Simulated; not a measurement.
# CdTe (F-43m): dielectric-dependent hybrid calculation

The task is a dielectric-dependent hybrid calculation, for CdTe (F-43m).

The COD entry's cell or inner coordinates are ideal or old and differ from later refinements, so a difference from it is no clean test against experiment.

Computed with an electronic-structure code through its Python package. The levels of theory stand in the script.

## 1. Starting point

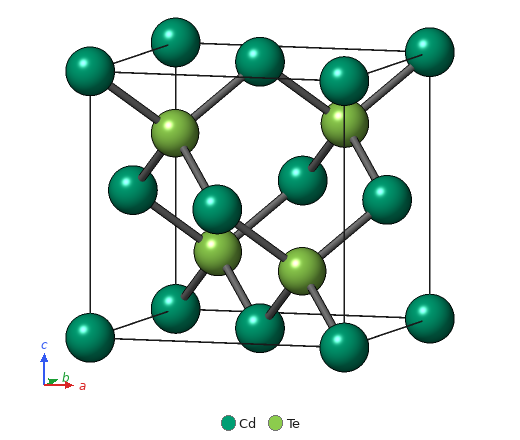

The structure that the script starts from, seen slightly off an axis (cadmium teal, tellurium green). The cell is the conventional one. Atoms on cell faces are repeated.

The script holds or builds the structure itself.

## 2. The code

File ddh.py:

```python
"""A hybrid whose exact exchange is one over the dielectric constant of CdTe."""

import dft as az
import numpy as np
from pymatgen.core import Lattice, Structure
from pymatgen.io.ase import AseAtomsAdaptor


def count_gap(report):
    # lowest empty less highest filled band, counting bands; zero where they overlap
    return max(report.get("gap_by_band_count_ev") or 0.0, 0.0)

pmg_structure = Structure(
    Lattice([[0.0, 3.205, 3.205], [3.205, 0.0, 3.205], [3.205, 3.205, 0.0]]),
    ["Cd", "Te"],
    [
        [0.0, 0.0, 0.0],
        [0.25, 0.25, 0.25],
    ],
)
crystal = az.Crystal.from_ase(AseAtomsAdaptor.get_atoms(pmg_structure))

calculation = crystal.calculation().basis(21 * az.Ha).kpoints(mesh=(4, 4, 4)).occupations("fixed").band_table()
semilocal = calculation.functional("pbe").run().report
hybrid = calculation.functional(exchange="pbe", correlation="pbe", exact_fraction="inverse_dielectric").run().report
alpha = hybrid["hybrid"]["exact_exchange_fraction"]
print(f"fraction of exact exchange {alpha:.4f}, so eps_inf = {1 / alpha:.2f}")
print(f"gap by band count: {count_gap(semilocal):.3f} eV semilocal, {count_gap(hybrid):.3f} eV hybrid")
```

## 3. What the engine is handed

The engine receives this input (first run):

```yaml
crystal:
  lattice:
    - [0.0, 3.205, 3.205]
    - [3.205, 0.0, 3.205]
    - [3.205, 3.205, 0.0]
  atoms:
    - { symbol: Cd, position: [0.0, 0.0, 0.0] }
    - { symbol: Te, position: [0.25, 0.25, 0.25] }
basis:
  ecutwfc: 571.4391111657479
kpoints:
  mp_grid:
    grid: [4, 4, 4]
hamiltonian:
  xc: pbe
scf:
  occupations:
    method: fixed
output:
  eigenvalues: true
```

## 4. Launch

Run with:

```
$ python ddh.py
```

The program printed:

```text
fraction of exact exchange 0.1172, so eps_inf = 8.53
gap by band count: 0.862 eV semilocal, 1.570 eV hybrid
```

It took 56 s on 1 thread of Arm Neoverse V2, shared host; peak memory 1.7 GiB.

## 5. What changed from run to run

The engine's inputs for the other runs:

Run 2, against run 1:

```diff
@@ -15 +15,5 @@
-  xc: pbe
+  xc:
+    exchange: pbe
+    correlation: pbe
+    exx:
+      coeff: inverse_dielectric
```

## 6. The engine's runs

One row for each of the 2 runs:

```
run  functional  hamiltonian.xc.exchange  hamiltonian.xc.correlation  energy (eV/atom)  gap on the mesh (eV)  SCF cycles  CPU time (s)
  1         pbe                  not set                     not set        -7617.5984                  0.86           6           1.4
  2     not set                      pbe                         pbe        -7619.1950                  1.57           9            52
```

Totals hang on method, basis and potentials, so only like runs compare.

## 7. Results

```
       quantity                                                          value
  runs compared                                                              2
gap on the mesh  0.86 (pbe) to 1.57 eV (the functional composed in the script)
```

**Reading.** The fraction is 0.1172, one over a mean dielectric constant (a third of the trace) of 8.53. It opens the gap from 0.862 to 1.570 eV, by 0.71 eV. The k-point mesh is coarse, and energy and stress weren't tested for convergence. Of the deposited cell: the entry's cell lengths or inner coordinates differ somewhat from later room-temperature determinations. Gaps and levels are Kohn-Sham values on a finite set of k-points, without spin-orbit coupling. The gaps are those of a coarse mesh; the run finds the dielectric constant of the semilocal functional on meshes of its own.
